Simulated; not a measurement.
## Optical spectrum of InS (model structure), level by level

How far do the settings move the optical read-outs of InS (model structure)? The structure is a model built here, which may or may not match a known phase.

Program: an electronic-structure code. Level of theory: DFT, PBE, plane-wave PAW, default files, scalar-relativistic, independent-particle optical response without local fields. Results are calculated unless marked as measured.

## 1. Set-up

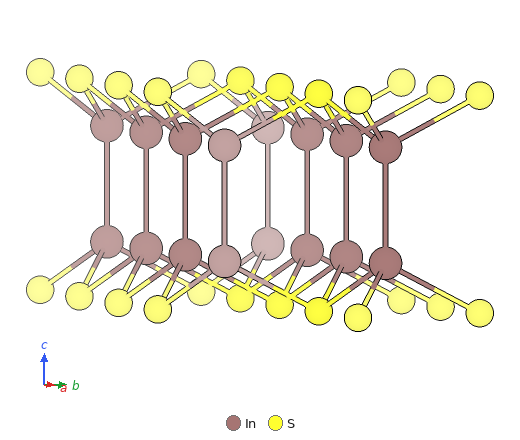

The cell as given, from the side, with the c axis up (indium brown, sulfur yellow). 2×1×1 cells are drawn. Some periodic images of atoms are drawn too.

The cell holds 4 atoms: 2 In and 2 S. Cell: a = 3.869 Å, b = 6.702 Å, c = 33.837 Å, α = 90.0°, β = 90.0°, γ = 30.0°. All Ga replaced by In in a single layer of GaS. Vacuum lies along c. The height across the vacuum is the one that the program set for its solve, not the one typed.

## 2. Relaxation

Spectra hang on bond lengths, so the cell is first brought to its minimum.

This step: DFT, PBE, plane-wave PAW, default files, scalar-relativistic, relaxation.

input.yaml

```yaml
crystal:
  lattice:
    - [3.86927313, 0.0, 0.0]
    - [5.80390969, 3.35088882, 0.0]
    - [0.0, 0.0, 20.65]
  atoms:
    - { symbol: In, position: [0.0, 0.0, 0.56480998] }
    - { symbol: In, position: [0.0, 0.0, 0.43519002] }
    - { symbol: S, position: [0.0, 0.66666667, 0.6215187] }
    - { symbol: S, position: [0.0, 0.66666667, 0.3784813] }
  periodic: [true, true, false]
kpoints:
  mp_grid: { grid: [13, 13, 1] }
scf:
  occupations: { method: fermi_dirac, width: 0.05 }
hamiltonian:
  xc: pbe
  pseudopotentials: { kind: paw }
output:
  forces: true
  stress: true
relax:
  f_tol: 0.02
  max_steps: 50
  cell: {}
```

Run with:

```bash
> dft run input.yaml --threads 4 --pin off --max-ram 8192MiB --backend cpu --events-out ev --progress --plain --runs-dir out
```

Numbers of over 12 decimals in the logs are rounded to 6 here.

What it wrote:

```text
[...]
cell:  # Å, volume = 451.0671 Å³
    - [3.923345, 2.9270918767361428e-9, 0.0]
    - [5.885017, 3.397716, 0.0]
    - [0.0, 0.0, 33.83744462]
  atoms:
    - { symbol: In, position: [0.0, -3.70074342231036e-17, 0.346913] }
    - { symbol: In, position: [0.0, -3.70074342231036e-17, 0.263358] }
    - { symbol: S, position: [-4.440892098500626e-16, 0.666667, 0.381642] }
    - { symbol: S, position: [-4.440892098500626e-16, 0.666667, 0.228629] }
[key lines of the parts left out:]
SCF converged after 6 iterations
Free energy (F): -13001.944571 eV
Fermi energy:    -5.437617 eV
P = ½ c Tr σ = -0.0186 N/m
```

The job ended after 23 s (4 threads of Intel Xeon 6975P-C (Granite Rapids), shared host; peak memory 0.84 GiB).

With the open boundary the program solves in a cell lengthened to 33.8 Å along the normal; volumes below are of that cell.

Relaxation path:

| step | energy less that of the first step (eV) | largest force component (eV/Å) | volume (Å³) |
| --- | --- | --- | --- |
| 1 | 0.0000 | 0.6285 | 438.72 |
| 2 | -0.0135 | 0.5579 | 445.69 |
| 3 | -0.0764 | 0.2137 | 447.87 |
| 4 | -0.0820 | 0.0322 | 451.61 |
| 5 | -0.0821 | 0.0372 | 451.50 |
| 6 | -0.0823 | 0.0022 | 451.07 |
| 7* | -0.0829 | 0.0021 | 451.07 |

Relaxation steps marked * repeat the geometry before them on a plane-wave basis chosen anew for their cell, so energy and pressure can jump there.

Forces are held to the 12 operations that the run works with; a distortion that breaks them can't arise in this run.

| cell as run | before | after | change |
| --- | --- | --- | --- |
| a (Å) | 3.869 | 3.923 | +1.4 % |
| b (Å) | 6.702 | 6.795 | +1.4 % |

The atoms that moved most (Å, along periodic axes as changes of fractional coordinates times the final cell, across vacuum about the mean position):

| atom | dx | dy | dz | length |
| --- | --- | --- | --- | --- |
| S4 | 0.000 | 0.000 | -0.079 | 0.079 |
| S3 | 0.000 | 0.000 | 0.079 | 0.079 |
| In1 | 0.000 | 0.000 | 0.075 | 0.075 |
| In2 | 0.000 | 0.000 | -0.075 | 0.075 |

The relaxation ends with a largest force component of 0.0021 eV/Å.

## 3. Spectrum

With the density converged, the vertical transitions are summed over the zone.

This step: DFT, PBE, plane-wave PAW, default files, scalar-relativistic, independent-particle optical response without local fields.

input.yaml

```yaml
crystal:
  lattice:
    - [3.9233446227, 2.9e-09, 0.0]
    - [5.8850169315, 3.3977161154, 0.0]
    - [0.0, 0.0, 20.18]
  atoms:
    - { symbol: In, position: [0.0, 0.0, 0.5700517149] }
    - { symbol: In, position: [0.0, 0.0, 0.4299482851] }
    - { symbol: S, position: [0.0, 0.6666666667, 0.6282851258] }
    - { symbol: S, position: [0.0, 0.6666666667, 0.3717148742] }
kpoints:
  mp_grid: { grid: [13, 13, 1] }
scf:
  occupations: { method: fixed }
hamiltonian:
  xc: pbe
  pseudopotentials: { kind: paw }
output:
  optics:
    e_range: [0, 12]
    de: 0.05
    sigma: 0.15
    nscf_kmesh: { grid: [24, 24, 1] }
    bands: { spectra_wanted_up_to: 12 }
```

What it wrote:

```text
[...]
Crystal: 4 atoms, lattice volume = 269.008 Å³
Basis set: ecut = 420 eV, 5311 PW (Γ)
Bands: 23, of which v1, the nominal top of the filled ones, is band 19 counted from 1 (18 counted from 0)
[...]
k-points: 21 of 169 (time reversal used)
[...]
SCF 1 converged in 9 iterations: F = -13001.944687 eV  dr2 = 1.35e-12
[...]
SCF converged after 9 iterations
Free energy (F): -13001.944687 eV
[...]
Fermi energy:    -1.588435 eV
[...]
(head of the table of spectra)
# eps_inf(xx yy zz) = 3.615437 3.615437 3.776204
# eps_inf_bands = all
# eps_inf_summed_bands(xx yy zz) = 3.561627 3.561627 3.721501
# eps_inf_completed(xx yy zz) = 3.615437 3.615437 3.776204
# k_sum = mesh_cells
# eps2_relative_error = 0.0056
# eps_inf_relative_error = 0.0037
# f_sum_n_eff(xx yy zz) = 19.638515 19.638515 19.512201 of n_electrons = 38.000000
# f_sum_n_eff_momentum_only(xx yy zz) = 19.452786 19.452786 19.372511
# n_bands = 59
# n_bands_set_by = photon_energy
# valid_up_to_ev = 17.131815
# evaluated_top_ev = 33.800000
# all_electron_strengths = true
# band_completion = completed
# lanczos_steps = 9
# wanted_up_to_ev = 12.000000
# change_inside_cells = 0.0001 (estimated)
```

Elapsed: 50 s, on 4 threads; peak memory 1.6 GiB; 2.9 min of CPU time.

Numbers from this step:

```
static polarisability along x                         : 4.200 Å
onset (0.5 % absorbance, or the direct gap if higher) : 2.327 eV
strongest absorbance peak                             : 4.755 eV
peak absorbance                                       : 24.89 %
least direct gap on the mesh                          : 1.731 eV
bands summed                                          : 59
spectra valid up to                                   : 17.13 eV
program's estimate of the k-sum error in Im epsilon   : 0.56 %
electrons in the f-sum                                : 19.64
```

The absorbance of the free sheet, E ∥ x or y has structure finer than the step of the table below, so its rows give means over 0.5 eV, whole bins alone (the curve runs from 0 to 12 eV). Peaks (eV: height): 3.55: 12.9, 4.75: 24.9, 6.75: 21.9, 9.50: 9.61.

Absorbance of the free sheet, E ∥ x or y against photon energy; means over each step:

| photon energy (eV) | absorbance of the free sheet, E ∥ x or y (%) |
| --- | --- |
| 1.5 | 0 |
| 2.0 | 0.0127 |
| 2.5 | 1.73 |
| 3.0 | 5.45 |
| 3.5 | 10.4 |
| 4.0 | 10.1 |
| 4.5 | 23.5 |
| 5.0 | 19.9 |
| 5.5 | 12.8 |
| 6.0 | 13.2 |
| 6.5 | 18.4 |
| 7.0 | 15.6 |
| 7.5 | 11.6 |
| 8.0 | 10.4 |
| 8.5 | 7.68 |
| 9.0 | 5.81 |
| 9.5 | 8.54 |
| 10.0 | 7.79 |
| 10.5 | 5.45 |
| 11.0 | 4.73 |
| 11.5 | 3.94 |

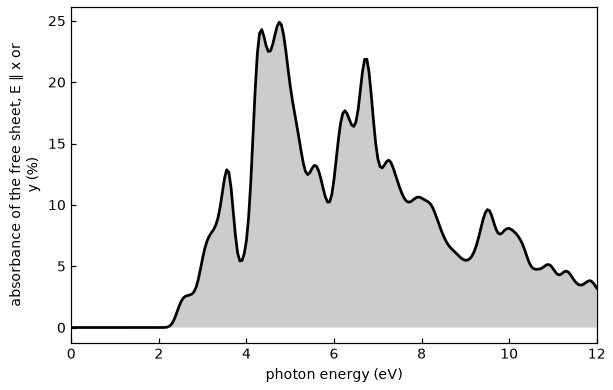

Absorbance of the free sheet, E ∥ x or y, plotted against photon energy.

## 4. Functional PBEsol

The cell stays as it is, so only the potential changes with the functional.

This step: DFT, PBEsol, plane-wave PAW, default files, scalar-relativistic, independent-particle optical response without local fields.

Changes to input.yaml since step 3:

```diff
@@ -15,3 +15,3 @@
 hamiltonian:
-  xc: pbe
+  xc: pbesol
   pseudopotentials: { kind: paw }
```

What it wrote:

```text
[...]
Crystal: 4 atoms, lattice volume = 269.008 Å³
Basis set: ecut = 420 eV, 5311 PW (Γ)
Bands: 23, of which v1, the nominal top of the filled ones, is band 19 counted from 1 (18 counted from 0)
[...]
k-points: 21 of 169 (time reversal used)
[...]
SCF 1 converged in 10 iterations: F = -12822.640983 eV  dr2 = 2.68e-13
[...]
SCF converged after 10 iterations
Free energy (F): -12822.640983 eV
[...]
Fermi energy:    -1.634159 eV
[...]
(head of the table of spectra)
# eps_inf(xx yy zz) = 3.704196 3.704196 3.824700
# eps_inf_bands = all
# eps_inf_summed_bands(xx yy zz) = 3.650300 3.650300 3.769929
# eps_inf_completed(xx yy zz) = 3.704196 3.704196 3.824700
# k_sum = mesh_cells
# eps2_relative_error = 0.0055
# eps_inf_relative_error = 0.0037
# f_sum_n_eff(xx yy zz) = 19.682503 19.682503 19.563433 of n_electrons = 38.000000
# f_sum_n_eff_momentum_only(xx yy zz) = 19.483290 19.483290 19.407453
# n_bands = 59
# n_bands_set_by = photon_energy
# valid_up_to_ev = 17.143020
# evaluated_top_ev = 33.750000
# all_electron_strengths = true
# band_completion = completed
# lanczos_steps = 9
# wanted_up_to_ev = 12.000000
# change_inside_cells = 0.0001 (estimated)
```

The job ended after 81 s (4 threads; peak memory 1.6 GiB; 2.6 min of CPU time).

Read-outs, printed or worked out from the files:

| Quantity | Value |
| --- | --- |
| static polarisability along x | 4.343 Å |
| onset (0.5 % absorbance, or the direct gap if higher) | 2.261 eV |
| strongest absorbance peak | 4.718 eV |
| peak absorbance | 25.35 % |
| least direct gap on the mesh | 1.665 eV |
| spectra valid up to | 17.14 eV |
| program's estimate of the k-sum error in Im epsilon | 0.55 % |
| electrons in the f-sum | 19.68 |

The absorbance of the free sheet has structure finer than the step of the table below, so its rows give means over 1 eV, whole bins alone (the curve runs from 0 to 12 eV). Peaks (eV: height): base run 3.5: 12.9, 4.8: 24.9, 6.8: 21.9, 9.5: 9.61; functional PBEsol 3.5: 12.8, 4.7: 25.3, 6.7: 21.9, 9.4: 9.39.

The runs together. The absorbance of the free sheet by photon energy; means over each step:

| photon energy (eV) | base run (%) | functional PBEsol (%) |
| --- | --- | --- |
| 1 | 0 | 0 |
| 2 | 0.246 | 0.396 |
| 3 | 5.76 | 6.34 |
| 4 | 13.7 | 14.5 |
| 5 | 19.1 | 18.7 |
| 6 | 14.0 | 14.6 |
| 7 | 15.9 | 15.4 |
| 8 | 10.00 | 9.58 |
| 9 | 6.66 | 6.76 |
| 10 | 7.61 | 7.28 |
| 11 | 4.65 | 4.49 |

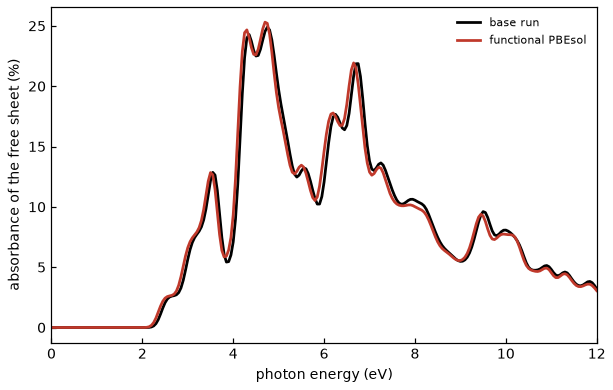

Absorbance of the free sheet against photon energy.

The static polarisability goes from 4.20 to 4.34 Å, the least direct gap goes from 1.73 to 1.67 eV, the onset goes from 2.33 to 2.26 eV and the strongest peak goes from 4.76 to 4.72 eV, at 1.6 times the base run's time.

## 5. Coarser mesh, 9×9×1

The spectrum is a sum over the zone, so the mesh is the first thing to converge.

This step: DFT, PBE, plane-wave PAW, default files, scalar-relativistic, independent-particle optical response without local fields.

Changes to input.yaml since step 4:

```diff
@@ -15,3 +15,3 @@
 hamiltonian:
-  xc: pbesol
+  xc: pbe
   pseudopotentials: { kind: paw }
@@ -22,3 +22,3 @@
     sigma: 0.15
-    nscf_kmesh: { grid: [24, 24, 1] }
+    nscf_kmesh: { grid: [9, 9, 1] }
     bands: { spectra_wanted_up_to: 12 }
```

What it wrote:

```text
[...]
Crystal: 4 atoms, lattice volume = 269.008 Å³
Basis set: ecut = 420 eV, 5311 PW (Γ)
Bands: 23, of which v1, the nominal top of the filled ones, is band 19 counted from 1 (18 counted from 0)
[...]
k-points: 21 of 169 (time reversal used)
[...]
SCF 1 converged in 9 iterations: F = -13001.944687 eV  dr2 = 1.35e-12
[...]
SCF converged after 9 iterations
Free energy (F): -13001.944687 eV
[...]
Fermi energy:    -1.588435 eV
[...]
(head of the table of spectra)
# eps_inf(xx yy zz) = 3.615322 3.615322 3.776293
# eps_inf_bands = all
# eps_inf_summed_bands(xx yy zz) = 3.561557 3.561557 3.721535
# eps_inf_completed(xx yy zz) = 3.615322 3.615322 3.776293
# k_sum = mesh_cells
# eps2_relative_error = 0.0007
# eps_inf_relative_error = 0.0038
# f_sum_n_eff(xx yy zz) = 19.643850 19.643850 19.516208 of n_electrons = 38.000000
# f_sum_n_eff_momentum_only(xx yy zz) = 19.451039 19.451039 19.373326
# n_bands = 59
# n_bands_set_by = photon_energy
# valid_up_to_ev = 17.133291
# evaluated_top_ev = 33.850000
# all_electron_strengths = true
# band_completion = completed
# lanczos_steps = 9
# wanted_up_to_ev = 12.000000
# change_inside_cells = 0.0004 (estimated)
```

The job ended after 24 s (4 threads; peak memory 1 GiB).

Read-outs, printed or worked out from the files:

```
static polarisability along x                         : 4.200 Å
onset (0.5 % absorbance, or the direct gap if higher) : 2.327 eV
strongest absorbance peak                             : 4.755 eV
peak absorbance                                       : 24.89 %
least direct gap on the mesh                          : 1.731 eV
spectra valid up to                                   : 17.13 eV
program's estimate of the k-sum error in Im epsilon   : 0.07 %
electrons in the f-sum                                : 19.64
```

The absorbance of the free sheet has structure finer than the step of the table below, so its rows give means over 1 eV, whole bins alone (the curve runs from 0 to 12 eV). Peaks (eV: height): base run 3.5: 12.9, 4.8: 24.9, 6.8: 21.9, 9.5: 9.61; coarser mesh, 9×9×1 3.5: 12.9, 4.8: 24.9, 6.8: 21.9, 9.5: 9.61.

The runs together. The absorbance of the free sheet by photon energy; means over each step:

| photon energy (eV) | base run (%) | coarser mesh, 9×9×1 (%) |
| --- | --- | --- |
| 1 | 0 | 0 |
| 2 | 0.246 | 0.246 |
| 3 | 5.76 | 5.76 |
| 4 | 13.7 | 13.7 |
| 5 | 19.1 | 19.1 |
| 6 | 14.0 | 14.0 |
| 7 | 15.9 | 15.9 |
| 8 | 10.00 | 9.99 |
| 9 | 6.66 | 6.66 |
| 10 | 7.61 | 7.61 |
| 11 | 4.65 | 4.65 |

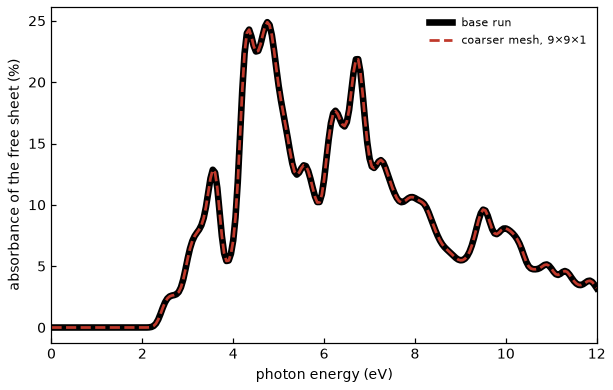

Absorbance of the free sheet against photon energy.

The static polarisability stays at 4.20 Å, the least direct gap stays at 1.73 eV, the onset stays at 2.33 eV and the strongest peak hardly moves (4.755 to 4.755 eV), in 48 % of the base run's time.

## 6. Another setting tried

In this try the input is made faulty on purpose, to show what that does.

Changes to input.yaml since step 5:

```diff
@@ -14,2 +14,3 @@
   occupations: { method: fixed }
+  max_iter: 60
 hamiltonian:
@@ -22,3 +23,4 @@
     sigma: 0.15
-    nscf_kmesh: { grid: [9, 9, 1] }
+    nscf_kmesh: { grid: [24, 24, 1] }
     bands: { spectra_wanted_up_to: 12 }
+    scheme: tetrahedron
```

What it wrote:

```text
Error: YAML parse error: error: line 26 column 5: unknown variant `tetrahedron`, expected one of fermi_dirac, gaussian, methfessel_paxton
  --> <input>:26:5
   |
24 |     nscf_kmesh: { grid: [24, 24, 1] }
25 |     bands: { spectra_wanted_up_to: 12 }
26 |     scheme: tetrahedron
   |     ^ unknown variant `tetrahedron`, expected one of fermi_dirac, gaussian, methfessel_paxton
```

It took 0.03 s on 4 threads; peak memory 0.027 GiB.

The run ended with an error.

The program's message: “Error: YAML parse error: error: line 26 column 5: unknown variant `tetrahedron`, expected one of fermi_dirac, gaussian, methfessel_paxton”

The change that led to it: output.optics.scheme = "tetrahedron".

The base run's input doesn't have this fault.

## 7. Spin-orbit coupling

Does spin-orbit coupling matter here? It needs spinor wave functions, so it costs several times more.

This step: DFT, PBE, plane-wave PAW, default files, with spin-orbit coupling, independent-particle optical response without local fields.

Changes to input.yaml since step 6:

```diff
@@ -14,6 +14,8 @@
   occupations: { method: fixed }
-  max_iter: 60
 hamiltonian:
   xc: pbe
-  pseudopotentials: { kind: paw }
+  pseudopotentials: { kind: paw_fr }
+magnetization:
+  noncollinear: true
+  spin_orbit: true
 output:
@@ -25,2 +27 @@
     bands: { spectra_wanted_up_to: 12 }
-    scheme: tetrahedron
```

What it wrote:

```text
[...]
Crystal: 4 atoms, lattice volume = 269.008 Å³
Basis set: ecut = 420 eV, 5311 PW (Γ)
Bands: 46, of which v1, the nominal top of the filled ones, is band 38 counted from 1 (37 counted from 0)
[...]
k-points: 21 of 169 (time reversal used)
[...]
SCF 1 converged in 12 iterations: F = -13005.795756 eV  dr2 = 2.52e-12
[...]
SCF converged after 12 iterations
Magnetization: |M| = 0.0000 μB,  M = (+0.0000, +0.0000, +0.0000) μB
[...]
Free energy (F): -13005.795756 eV
[...]
Fermi energy:    -1.587760 eV
[...]
(head of the table of spectra)
# eps_inf(xx yy zz) = 3.616342 3.616342 3.769576
# eps_inf_bands = all
# eps_inf_summed_bands(xx yy zz) = 3.562136 3.562136 3.714436
# eps_inf_completed(xx yy zz) = 3.616342 3.616342 3.769576
# k_sum = mesh_cells
# eps2_relative_error = 0.0057
# eps_inf_relative_error = 0.0037
# f_sum_n_eff(xx yy zz) = 19.593681 19.593681 19.461843 of n_electrons = 38.000000
# f_sum_n_eff_momentum_only(xx yy zz) = 19.410042 19.410042 19.330939
# n_bands = 117
# n_bands_set_by = photon_energy
# valid_up_to_ev = 17.132249
# evaluated_top_ev = 34.050000
# all_electron_strengths = true
# band_completion = completed
# lanczos_steps = 9
# wanted_up_to_ev = 12.000000
# change_inside_cells = 0.0001 (estimated)
```

Elapsed: 6.9 min, on 4 threads; peak memory 4.3 GiB.

Numbers from this step:

```
static polarisability along x                         : 4.202 Å
onset (0.5 % absorbance, or the direct gap if higher) : 2.324 eV
strongest absorbance peak                             : 4.758 eV
peak absorbance                                       : 24.95 %
least direct gap on the mesh                          : 1.729 eV
bands summed                                          : 117
program's estimate of the k-sum error in Im epsilon   : 0.57 %
electrons in the f-sum                                : 19.59
```

The absorbance of the free sheet has structure finer than the step of the table below, so its rows give means over 0.5 eV, whole bins alone (the curve runs from 0 to 12 eV). Peaks (eV: height): base run 3.55: 12.9, 4.75: 24.9, 6.75: 21.9, 9.50: 9.61; spin-orbit coupling 3.55: 12.7, 4.75: 24.9, 6.70: 21.5, 9.50: 9.49.

The runs together. The absorbance of the free sheet by photon energy; means over each step:

| photon energy (eV) | base run (%) | spin-orbit coupling (%) |
| --- | --- | --- |
| 1.5 | 0 | 0.00219 |
| 2.0 | 0.0127 | 0.0293 |
| 2.5 | 1.73 | 1.71 |
| 3.0 | 5.45 | 5.48 |
| 3.5 | 10.4 | 10.4 |
| 4.0 | 10.1 | 10.0 |
| 4.5 | 23.5 | 23.6 |
| 5.0 | 19.9 | 19.9 |
| 5.5 | 12.8 | 13.0 |
| 6.0 | 13.2 | 13.5 |
| 6.5 | 18.4 | 17.9 |
| 7.0 | 15.6 | 15.8 |
| 7.5 | 11.6 | 11.2 |
| 8.0 | 10.4 | 10.5 |
| 8.5 | 7.68 | 7.72 |
| 9.0 | 5.81 | 5.82 |
| 9.5 | 8.54 | 8.47 |
| 10.0 | 7.79 | 7.80 |
| 10.5 | 5.45 | 5.50 |
| 11.0 | 4.73 | 4.74 |
| 11.5 | 3.94 | 3.96 |

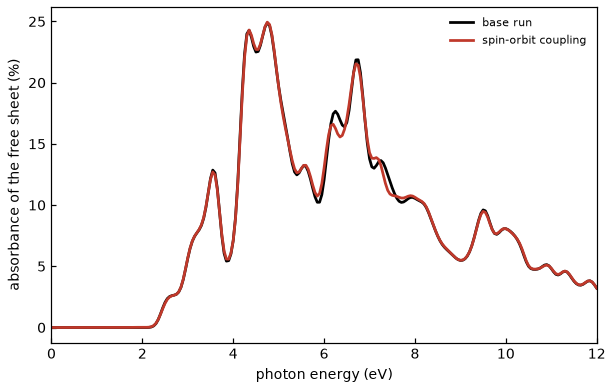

Absorbance of the free sheet, plotted against photon energy.

The static polarisability stays at 4.20 Å, the least direct gap stays at 1.73 eV, the onset hardly moves (2.327 to 2.324 eV) and the strongest peak stays at 4.76 eV, at 8.3 times the base run's time.

[end of part 1 of 2]

[Logs are printed without paths, hosts, clocks, repeated set-up lines and the standing remarks that a program may print on its own settings, such as how far it seeks lower states.]

[Hosts, paths, dates, database ids (printed as entryN), source tags and the programs' standing remarks are cut or masked in the printed files.]
